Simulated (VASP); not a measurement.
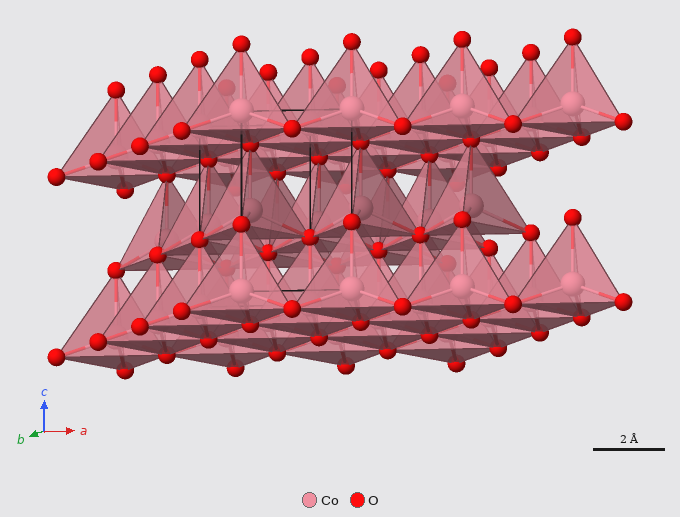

*The input geometry (polyhedral view of the cell of the calculation, repeated 3 × 3 × 1, seen at an oblique angle; polyhedra are completed across the faces of the cell).*

## Single-point calculation at one volume of an equation of state, with input and output: CoO (part 1 of 2)

- system: CoO (4 atoms in the cell)
- method: Kohn-Sham DFT of a periodic cell, PBE, VASP PAW PBE potentials, minimal, spin-polarised (VASP 6.6.1)

The structure derives from a Materials Project entry. Its volume is 0.97 times that of the source entry. It belongs to a series of runs on one base structure; here: grid = ENCUT=250 k=4x4x2 ISMEAR=0 SIGMA=0.05 PREC=Accurate EDIFF=1e-06 LREAL=False ADDGRID=False LASPH=True; volume scaled by 0.97.

## INCAR
```
PREC = Accurate
ENCUT = 250
EDIFF = 1E-6
ISMEAR = 0
SIGMA = 0.05
LREAL = False
LASPH = True
NELM = 100
ALGO = Normal
ISIF = 2
LWAVE = False
LCHARG = False
ISPIN = 2
MAGMOM = 2 2 0 0
LORBIT = 11
LMAXMIX = 4
GGA = PE
ADDGRID = False
```

## KPOINTS
```
Automatic mesh
0
Gamma
  4 4 2
```

## POSCAR
```
CoO
1.0
    3.1653440831      0.0000000000      0.0000000000
   -1.5826720416      2.7412683877      0.0000000000
    0.0000000000      0.0000000000      5.1758908492
Co O
2 2
Direct
    0.3333333333      0.6666666667      0.5033624100
    0.0000000000      0.0000000000      0.0034741400
    0.3333333333      0.6666666667      0.8715556000
    0.0000000000      0.0000000000      0.3716088500
```

Hardware: 1 thread of Intel Xeon @ 2.90GHz (Ice Lake), 128 GiB of memory available, shared host.

Launch command:
```bash
cat potpaw_PBE.64/Co/POTCAR potpaw_PBE.64/O/POTCAR > POTCAR
mpirun -np 1 vasp_std > vasp.out
```

## OSZICAR
```
N       E                     dE             d eps       ncg     rms          rms(c)
DAV:   1     0.158324273160E+03    0.15832E+03   -0.93243E+03   696   0.919E+02
DAV:   2    -0.157526496614E+02   -0.17408E+03   -0.16252E+03   702   0.273E+02
DAV:   3    -0.305951951384E+02   -0.14843E+02   -0.14379E+02   757   0.897E+01
DAV:   4    -0.308546236610E+02   -0.25943E+00   -0.25918E+00   717   0.129E+01
DAV:   5    -0.308602000144E+02   -0.55764E-02   -0.55760E-02   773   0.177E+00    0.230E+01
DAV:   6    -0.294497725908E+02    0.14104E+01   -0.42122E+01   883   0.869E+01    0.239E+01
DAV:   7    -0.271274160129E+02    0.23224E+01   -0.87787E+00   804   0.626E+01    0.103E+01
DAV:   8    -0.273245664438E+02   -0.19715E+00   -0.24645E+00   931   0.148E+01    0.835E+00
DAV:   9    -0.279286574692E+02   -0.60409E+00   -0.10414E+01   957   0.341E+01    0.148E+01
DAV:  10    -0.270996471014E+02    0.82901E+00   -0.45301E+00   914   0.215E+01    0.124E+00
DAV:  11    -0.271251061955E+02   -0.25459E-01   -0.11987E-01   747   0.280E+00    0.681E-01
DAV:  12    -0.271250506789E+02    0.55517E-04   -0.11557E-02   983   0.128E+00    0.292E-01
DAV:  13    -0.271257832890E+02   -0.73261E-03   -0.34701E-03   917   0.488E-01    0.201E-01
DAV:  14    -0.271258606448E+02   -0.77356E-04   -0.97883E-04   917   0.330E-01    0.129E-01
DAV:  15    -0.271259598016E+02   -0.99157E-04   -0.51686E-04   879   0.227E-01    0.856E-02
DAV:  16    -0.271259856179E+02   -0.25816E-04   -0.77286E-05   891   0.114E-01    0.607E-02
DAV:  17    -0.271260004005E+02   -0.14783E-04   -0.61077E-05   932   0.110E-01    0.369E-02
DAV:  18    -0.271260025776E+02   -0.21771E-05   -0.35417E-05  1028   0.728E-02    0.152E-02
DAV:  19    -0.271260025802E+02   -0.25916E-08   -0.59293E-06   722   0.310E-02
   1 F= -.27126003E+02 E0= -.27121618E+02  d E =-.876847E-02  mag=     5.2181
```

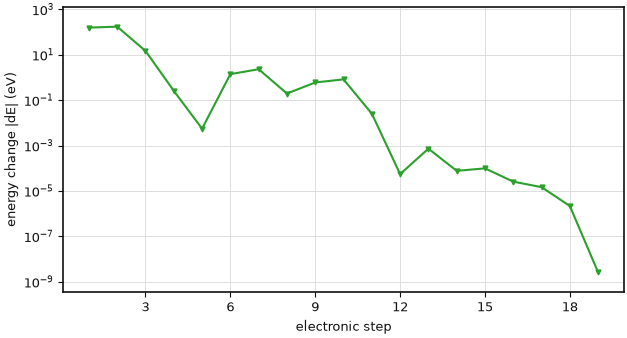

*Convergence of the self-consistent field: energy change |dE| against the electronic step.*

It takes 19 electronic steps. The density is held fixed in the first few steps, and dE rises again when its update begins.

## Parts of OUTCAR
```
PREC = Accurate
   ENCUT = 250
   EDIFF = 1E-6
   ISMEAR = 0
   LREAL = False
   LASPH = True
   NELM = 100
   ISIF = 2
   ISPIN = 2
   LORBIT = 11
   GGA = PE

 Found      8 irreducible k-points:

 Following reciprocal coordinates:
            Coordinates               Weight
  0.000000  0.000000  0.000000      1.000000
  0.250000  0.000000  0.000000      6.000000
  0.500000  0.000000  0.000000      3.000000
  0.250000  0.250000  0.000000      6.000000
  0.000000  0.000000  0.500000      1.000000
  0.250000  0.000000  0.500000      6.000000
   k-points           NKPTS =      8   k-points in BZ     NKDIM =      8   number of bands    NBANDS=     21
   number of dos      NEDOS =    301   number of ions     NIONS =      4
   total plane-waves  NPLWV =   7168
   dimension x,y,z NGX =    16 NGY =   16 NGZ =   28
   dimension x,y,z NGXF=    32 NGYF=   32 NGZF=   56
   ions per type =               2   2
   NGX,Y,Z   is equivalent  to a cutoff of   8.40,  8.40,  8.99 a.u.
   NGXF,Y,Z  is equivalent  to a cutoff of  16.81, 16.81, 17.99 a.u.
 SYSTEM =  unknown system
   PREC   = accura    normal or accurate (medium, high low for compatibility)
   ISTART =      0    job   : 0-new  1-cont  2-samecut
   ICHARG =      2    charge: 1-file 2-atom 10-const
   ISPIN  =      2    spin polarized calculation?
   LNONCOLLINEAR =      F non collinear calculations
   LSORBIT =      F    spin-orbit coupling
   LASPH  =      T    aspherical Exc in radial PAW
   ENCUT  =  250.0 eV  18.37 Ry    4.29 a.u.   4.08  4.08  6.67*2*pi/ulx,y,z
   NELM   =    100;   NELMIN=  2; NELMDL= -5     # of ELM steps
   EDIFF  = 0.1E-05   stopping-criterion for ELM
   LREAL  =      F    real-space projection
   EDIFFG = 0.1E-04   stopping-criterion for IOM
   NSW    =      0    number of steps for IOM
   IBRION =     -1    ionic relax: 0-MD 1-quasi-New 2-CG
   NFREE  =      0    steps in history (QN), initial steepest desc. (CG)
   ISIF   =      2    stress and relaxation
   ISYM   =      2    0-nonsym 1-usesym 2-fastsym
   POTIM  = 0.5000    time-step for ionic-motion
   TEBEG  =    0.0;   TEEND  =   0.0 temperature during run
   PSTRESS=    0.0 pullay stress
   NELECT =      30.0000    total number of electrons
   NUPDOWN=      -1.0000    fix difference up-down
   EMIN   =  10.00;   EMAX   =-10.00  energy-range for DOS
   EFERMI =   0.00;   METHOD = LEGACY
   ISMEAR =     0;   SIGMA  =   0.05  broadening in eV -4-tet -1-fermi 0-gaus
   EFERMI_NEDOS =   21; number of points for ismear=-14 and -15
   IALGO  =     38    algorithm
   IMIX   =      4    mixing-type and parameters
     AMIX     =   0.40;   BMIX     =  1.00
     AMIX_MAG =   1.60;   BMIX_MAG =  1.00
  volume/ion in A,a.u.               =      11.23        75.77
  Fermi-wavevector in a.u.,A,eV,Ry     =   1.431076  2.704342 27.864442  2.047979
  Thomas-Fermi vector in A             =   2.550852
   LORBIT       =     11    0 simple, 1 ext, 2 COOP (PROOUT), +10 PAW based schemes
   GGA     = PE    functional components
   LHFCALC =     F    Hartree Fock is set to
   AEXX    =    0.0000 exact exchange contribution
   IVDW    =     0    specifies the selected vdW correction
   LEPSILON=     F    determine dielectric tensor
   LRPA    =     F    only Hartree local field effects (RPA)
 spin polarized calculation
 Gauss-broadening in eV      SIGMA  =   0.05
  energy-cutoff  :      250.00
  volume of cell :       44.91
 maximum number of plane-waves:       416
   NGX =  9   NGY =  9   NGZ = 13

 number of electron      30.0000029 magnetization       5.2144531

 Free energy of the ion-electron system (eV)
  ---------------------------------------------------
  ext. energy  EPLUGINS =         0.00000000
  ---------------------------------------------------
  free energy    TOTEN  =       -27.12600258 eV

  energy without entropy =      -27.11723411  energy(sigma->0) =      -27.12161835

 E-fermi :   6.3443     XC(G=0): -11.2871     alpha+bet :-11.9002

 val. band max:        6.3386748399   @ k =   0.0000   0.0000   0.0000
 cond. band min:       6.3679089170   @ k =   0.5000   0.0000   0.0000
 fundamental gap:      0.0292340770
 Fermi energy:         6.3443241678

 spin component 1

 k-point     1 :       0.0000    0.0000    0.0000
  band No.  band energies     occupation
      1     -14.3348      1.00000
      2     -13.7566      1.00000
      3      -1.0587      1.00000
      4      -0.0788      1.00000
      5       0.1574      1.00000
      6       0.1574      1.00000
      7       0.4281      1.00000
      8       0.4281      1.00000
      9       3.7010      1.00000
     10       3.9117      1.00000
     11       3.9117      1.00000
     12       4.1846      1.00000
     13       4.1846      1.00000
     14       5.8571      1.00000
     15       5.8571      1.00000
     16       6.3387      0.56348
     17       6.7647      0.00000
     18       6.8684      0.00000
     19       6.8685      0.00000
     20      11.8415      0.00000
     21      13.5664      0.00000

 k-point     2 :       0.2500    0.0000    0.0000
  band No.  band energies     occupation
      1     -14.0851      1.00000
      2     -13.6368      1.00000
      3      -0.6561      1.00000
      4      -0.3910      1.00000
      5       0.0063      1.00000
      6       0.2317      1.00000
      7       0.2771      1.00000
      8       0.6452      1.00000
      9       3.2228      1.00000
     10       3.6476      1.00000
     11       3.8744      1.00000
     12       4.2893      1.00000
     13       4.3278      1.00000
     14       4.8204      1.00000
     15       5.2883      1.00000
     16       5.7647      1.00000
     17       6.3019      0.88514
     18       6.5212      0.00000
     19       8.6955      0.00000
     20      13.6445      0.00000
     21      14.0733      0.00000

 k-point     3 :       0.5000    0.0000    0.0000
  band No.  band energies     occupation
      1     -13.7790      1.00000
      2     -13.5800      1.00000
      3      -0.8311      1.00000
      4      -0.6541      1.00000
      5       0.1135      1.00000
      6       0.3216      1.00000
      7       0.4033      1.00000
      8       0.9396      1.00000
      9       3.3325      1.00000
     10       3.5664      1.00000
     11       4.0187      1.00000
     12       4.0482      1.00000
     13       4.2473      1.00000
     14       4.4472      1.00000
     15       4.5405      1.00000
     16       4.7485      1.00000
     17       5.8218      1.00000
     18       5.9126      1.00000
     19      12.0969      0.00000
     20      12.4655      0.00000
     21      13.6825      0.00000

 k-point     4 :       0.2500    0.2500    0.0000
  band No.  band energies     occupation
      1     -13.7539      1.00000
      2     -13.5785      1.00000
      3      -0.5125      1.00000
      4      -0.3384      1.00000
      5       0.2157      1.00000
      6       0.2260      1.00000
      7       0.3575      1.00000
      8       0.6466      1.00000
      9       3.2236      1.00000
     10       3.2365      1.00000
     11       3.9919      1.00000
     12       4.0721      1.00000
     13       4.2164      1.00000
     14       4.4015      1.00000
     15       4.7683      1.00000
     16       4.7881      1.00000
     17       5.8717      1.00000
     18       5.8850      1.00000
     19      11.7263      0.00000
     20      13.6526      0.00000
     21      14.8460      0.00000
```
